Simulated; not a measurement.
Ga4As4O: geometry relaxation (part 1 of 5)

The run: geometry relaxation of Ga4As4O (slab, 9 atoms in the cell). Method and program: DFT PBEsol, scalar-relativistic, plane waves, PAW, spin-polarised.

The structure derives from an entry of the Crystallography Open Database. The input holds or restrains some coordinates. Forces given for the steps count only the free coordinates. It belongs to a series of runs on one base structure; here: O put at a top As site. Figures and captions count atoms from 1; the log counts them from 0 in places.

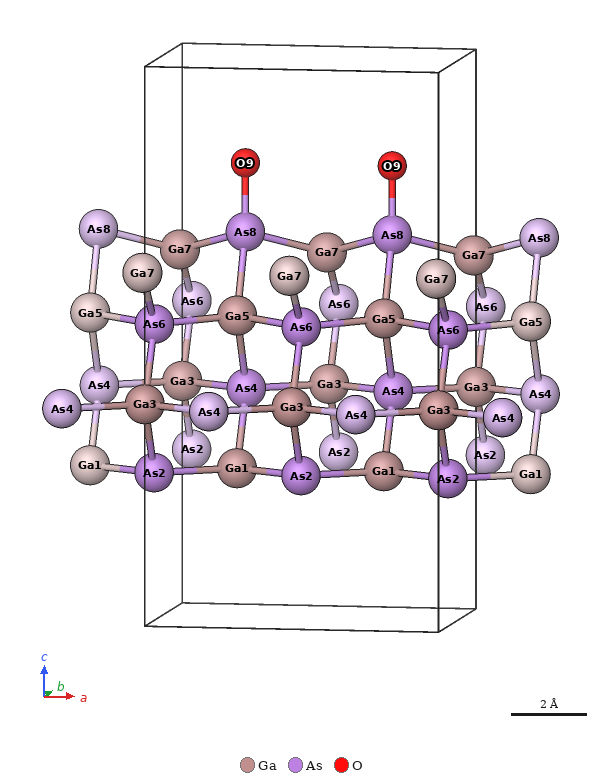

Figure 1. The starting structure (ball-and-stick view of the 2 × 1 repeat of the cell, with the vacuum cut short, seen slightly off an axis; neighbours outside the cell are drawn fainter; atoms are numbered from 1 in the order of the input). An atom can appear more than once, as a periodic image.

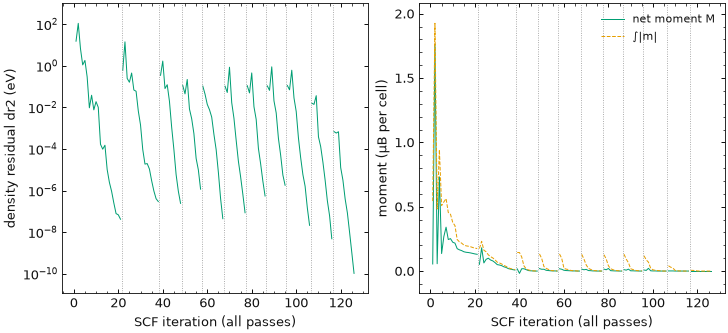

Figure 2. Convergence of the self-consistent field: density residual dr2 and magnetic moment against the SCF iteration. The dotted lines part the SCF passes of the relaxation: geometry steps, rejected trials and re-solves on a re-selected basis. The 11 passes take 9 to 21 iterations each, 126 in all. The net moment goes from 0.1 to 0.0 μB per cell, with excursions between 0.0 and 1.8 on the way, and ∫|m| falls to zero.

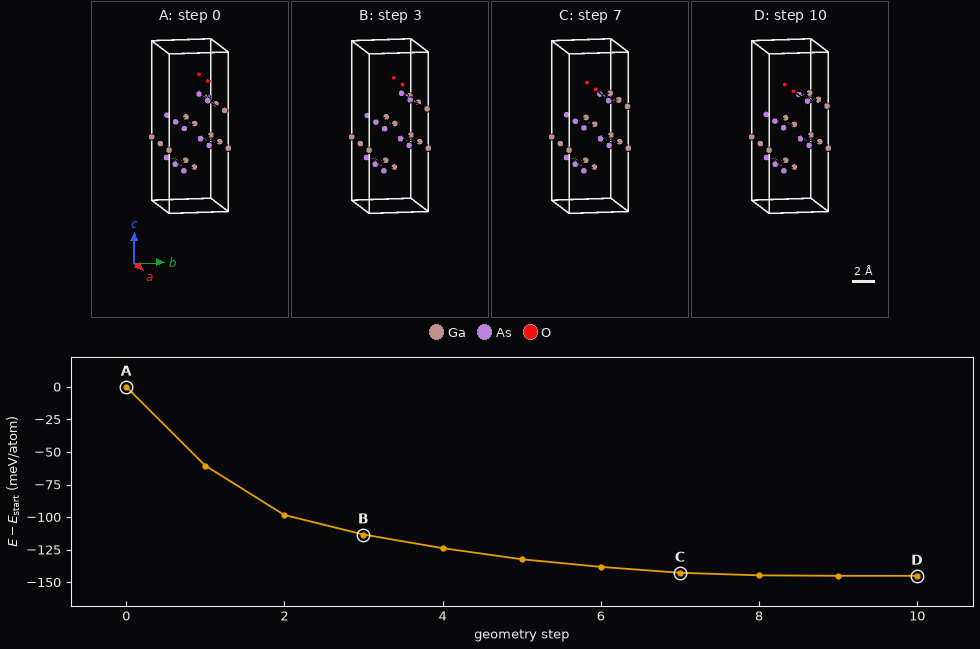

Figure 3. Frames of the restrained relaxation (ball-and-stick view of the 2 × 1 repeat of the cell, with the vacuum cut short, seen slightly off an axis) above the curves, on which the letters mark them (the first geometry is step 0 here and step 1 in the log).

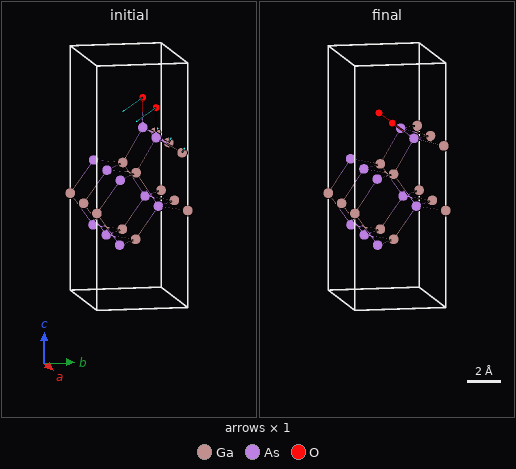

Figure 4. Before (left) and after (right) the restrained relaxation, at one scale (ball-and-stick view of the 2 × 1 repeat of the cell, with the vacuum cut short, seen slightly off an axis). The teal arrows give the displacements, at true length. O9 moves most: 1.64 Å. Largest moves by element: O 1.64 Å, Ga 0.47 Å, As 0.10 Å. The cell stays as it was. Among the contacts that change: As8–O9 1.860 → 1.672 Å, Ga7–As8 2.423 → 2.476 Å, Ga5–As8 2.459 → 2.511 Å, As4–Ga5 2.528 → 2.476 Å. Among the angles that change: Ga5–As8–O9 149.6° → 95.7°, Ga7–As8–O9 105.5° → 121.2°, Ga3–As6–Ga7 95.1° → 108.0°. After 10 geometry steps the energy has fallen by 145 meV per atom. The largest force component goes from 4.1 to 0.013 eV/Å. (Atoms are counted from 1 in the order of the input.)

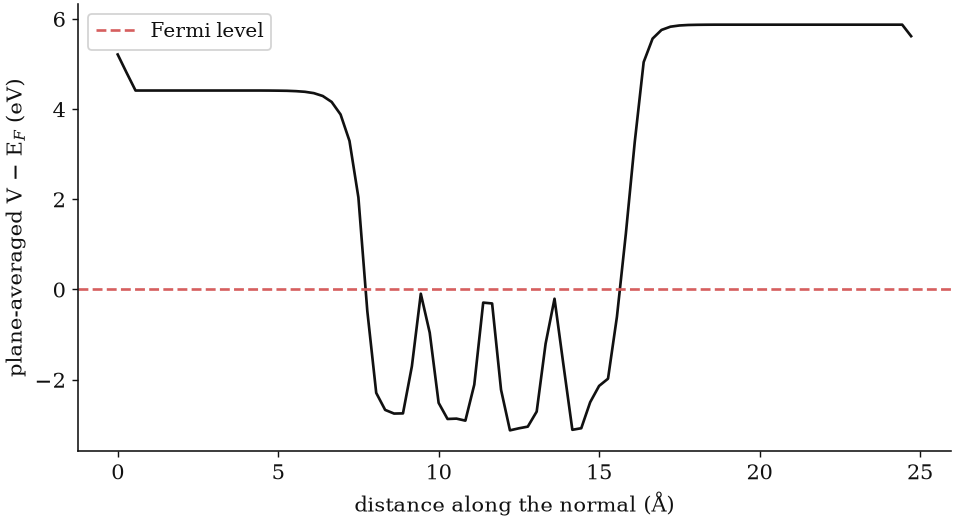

Figure 5. Plane average of the electrostatic potential energy of an electron across the cell, from the Fermi level. The vacuum level lies 5.87 eV above the Fermi level on the upper side and 4.41 eV on the lower.

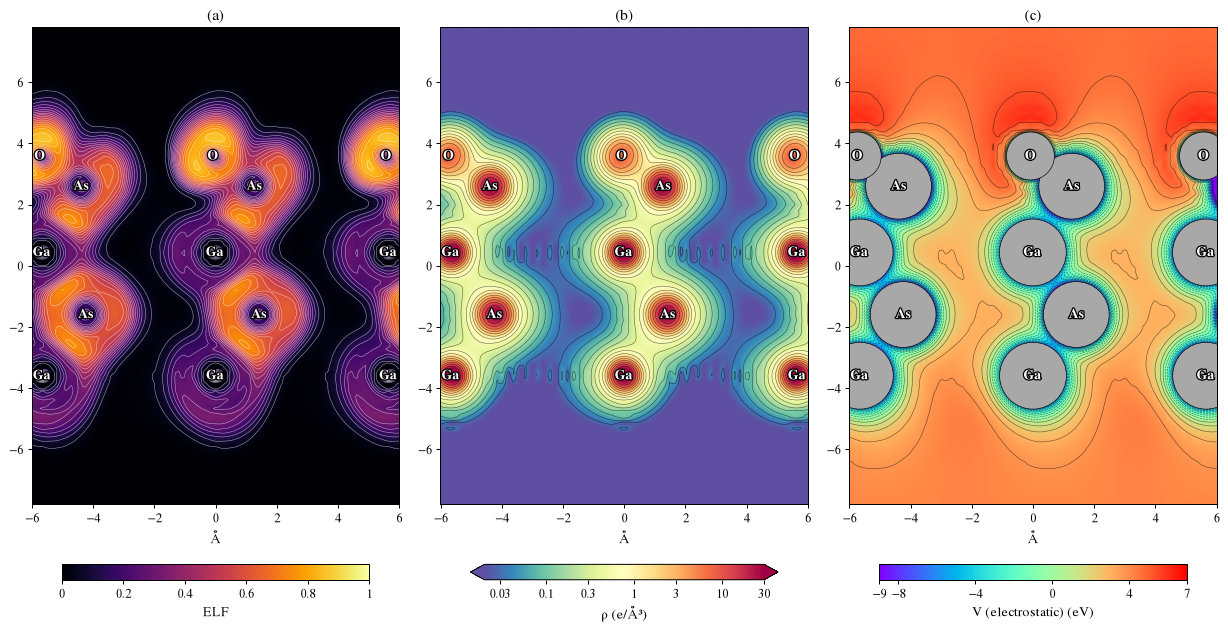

Figure 6. (a) electron localisation function; (b) valence charge density (pseudo); (c) electrostatic potential energy of an electron on the (100) plane of the calculation cell, a cut from vacuum to vacuum. Grey discs, where drawn, cover atomic cores. The section cuts through Ga, As and O sites. As–O (1.67 Å): ρ at the midpoint is about 1.5 e/Å³; the ELF peaks at about 0.75 between the atoms (a polar covalent bond). Ga–As (2.45 Å): the density is about 0.48 e/Å³ at the midpoint; the ELF peaks at about 0.75 between the atoms (a covalent bond). Ga–As (2.48 Å): ρ is about 0.46 e/Å³ halfway; the ELF peaks at about 0.75 between the atoms, which marks localised, shared-pair bonding. The density dies away to nearly zero in the vacuum. Core electrons are frozen (PAW), so the fields are smoothed inside the atomic spheres.

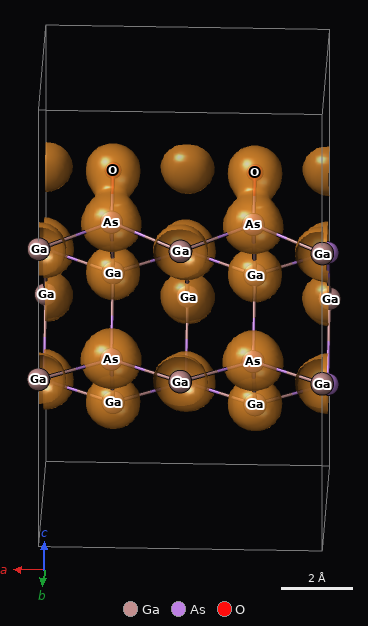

Figure 7. Isosurface of the valence pseudo-density at 0.8 e/Å³ (orange), seen at an oblique angle. Sticks mark near contacts. At this value the density breaks into separate islands; it holds about 75 % of the electrons treated as valence (semicore included). It is pinched off along the Ga–As (2.44 Å) and Ga–As (2.50 Å) contacts. On the grid the lowest density along these lines, outside the cores, is 1.5 e/Å³ (As–O, 1.67 Å), 0.48 e/Å³ (Ga–As, 2.44 Å) and 0.43 e/Å³ (Ga–As, 2.50 Å).

The input that produced these results follows, with the program's output.

## The input
```yaml
crystal:
  lattice:
    - [4.0010046533, 0.0, 0.0]
    - [0.0, 5.6582750437, 0.0]
    - [0.0, 0.0, 25.0015069799]
  atoms:
    - { symbol: Ga, position: [0.5, 0.5, 0.3399795063] }
    - { symbol: As, position: [0.0, 0.25, 0.3399795063] }
    - { symbol: Ga, position: [0.0, 0.0, 0.4199947761] }
    - { symbol: As, position: [0.5, 0.75, 0.4199947761] }
    - { symbol: Ga, position: [0.5, 0.50524586, 0.5045739952] }
    - { symbol: As, position: [0.0, 0.2576007517, 0.5000867024] }
    - { symbol: Ga, position: [0.0, -0.0621054565, 0.563424193] }
    - { symbol: As, position: [0.5, 0.7252139246, 0.5894063427] }
    - { symbol: O, position: [0.5, 0.7252139246, 0.6638018582], spin: 2.0 }
basis:
  ecutwfc: 420
kpoints:
  mp_grid: { grid: [7, 5, 1] }
hamiltonian:
  xc: pbesol
scf:
  occupations: { method: gaussian, width: 0.05 }
output:
  forces: true
  eigenvalues: true
  populations: true
  write_density: true
  write_potential: true
  elf: true
  volumetric_format: npy
magnetization:
  spin_polarized: true
relax:
  adjacent_minimum: "off"
  f_tol: 0.03
  max_steps: 70
  constraints: [{ sites: [0, 1, 2, 3] }]
efield:
  axis: 3
  dipole_correction: true
  ramp_width: 0.04
```

Launched with:
```bash
dft run input.yaml --threads 2 --pin off --max-ram 5120MiB --backend cpu --events-out ev --progress --plain --runs-dir out
```

## Output
```
Engine: dft, x86_64-unknown-linux-gnu
Pseudopotentials: kind: paw
Pseudopotential: Ga, paw, valence charge 13, recommended cutoff 420 eV (normal), Ga.paw
Pseudopotential: As, paw, valence charge 15, recommended cutoff 420 eV (normal), As.paw
Pseudopotential: O, paw, valence charge 6, recommended cutoff 420 eV (normal), O.paw
Functional definition: PBEsol
  exchange = pbesol_x
  correlation = pbesol_c
Crystal: 9 atoms, lattice volume = 566.004 Å³
Basis set: ecut = 420 eV, 11137 PW (Γ), exchange–correlation on 54×80×360 points (8 copies of the dense FFT grid, shifted against one another)
Bands: 72, of which v1, the nominal top of the filled ones, is band 59 counted from 1 (58 counted from 0)
Symmetry: 2 space group operations
k-points: 12 of 35 (time reversal used)
Non-local potential: Ga, projectors of the file, l = 0: 2, l = 1: 2, l = 2: 3, l = 3: 1
Non-local potential: As, projectors of the file, l = 0: 2, l = 1: 2, l = 2: 3, l = 3: 1
Non-local potential: O, projectors of the file, l = 0: 2, l = 1: 2, l = 2: 1
PAW form: soft (Blöchl's): semilocal exchange-correlation on the pseudo side does not see the compensation charge
PAW frozen core: Ga, regenerated for the run's functional, and the local potential with it (the file was generated under x = pbe(κ = 0.804, μ = 0.2195149727645171), c = pbe(β = 0.06672455060314922))
PAW frozen core: As, regenerated for the run's functional, and the local potential with it (the file was generated under x = pbe(κ = 0.804, μ = 0.2195149727645171), c = pbe(β = 0.06672455060314922))
PAW frozen core: O, regenerated for the run's functional, and the local potential with it (the file was generated under x = pbe(κ = 0.804, μ = 0.2195149727645171), c = pbe(β = 0.06672455060314922))
PAW one-centre angular grid: Ga, 590 points (default); XC on 64 Gauss nodes
PAW one-centre angular grid: As, 590 points (default); XC on 64 Gauss nodes
PAW one-centre angular grid: O, 110 points (default); XC on 64 Gauss nodes
Initial density: superposition of atomic densities (neutral atoms: chi_scale 0, normalization atom)
Starting moments: Σ|m| = 2 μB on 1 of 9 sites
Initial wavefunctions: pseudopotential atomic-orbital guess
Functional: x = pbesol(κ = 0.804, μ = 0.12345679012345678), c = pbesol(β = 0.046)
```

Cost: the PBEsol relaxation behind this (9 atoms in its input) took 7.1 min of wall time on 2 threads of AMD EPYC 9R45 (Zen 5), with a peak memory of 1.4 GiB. The host was shared, and the program was a development build.
